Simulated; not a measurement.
# AgBr: infrared lines

AgBr, cubic, space group F4̄3m (No. 216); a = 6.013 Å. The modes were computed with LDA by linear response (a plane-wave cutoff of 420 eV and 6 × 6 × 6 k-points). Each line is drawn with a width of 6 cm⁻¹, chosen for the plot; the lines are those of transverse modes, and the longitudinal ones of polar modes lie higher.

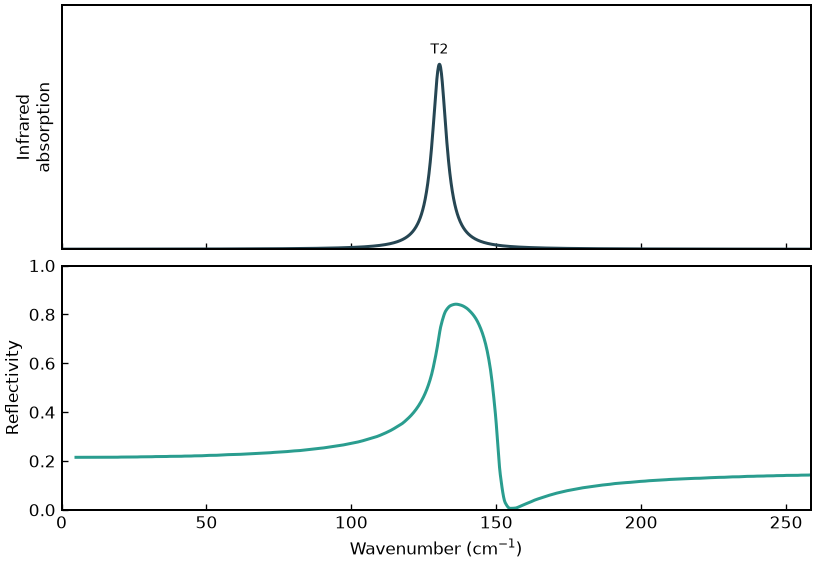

With two atoms in the primitive cell there are 3 optical modes. The two transverse ones lie at 130.4 cm⁻¹; the longitudinal one is lifted by its electric field. The vibrations raise the dielectric constant from 5.54 (electrons alone) to 7.43. By the Lyddane–Sachs–Teller relation the longitudinal partner of the single infrared mode then lies at 151 cm⁻¹. More than 80 % of the light is reflected from about 130 to 140 cm⁻¹: the reststrahlen band. The reflectivity treats each mode as an oscillator whose damping is assumed to be 2 % of its frequency.

AgBr normally takes another structure (Fm3̄m).

Measured cost: 20 s on 4 threads of Arm Neoverse N1, shared host (DFPT phonons, LDA, AgBr, 2 atoms, k-mesh 6×6×6, cutoff 420 eV).
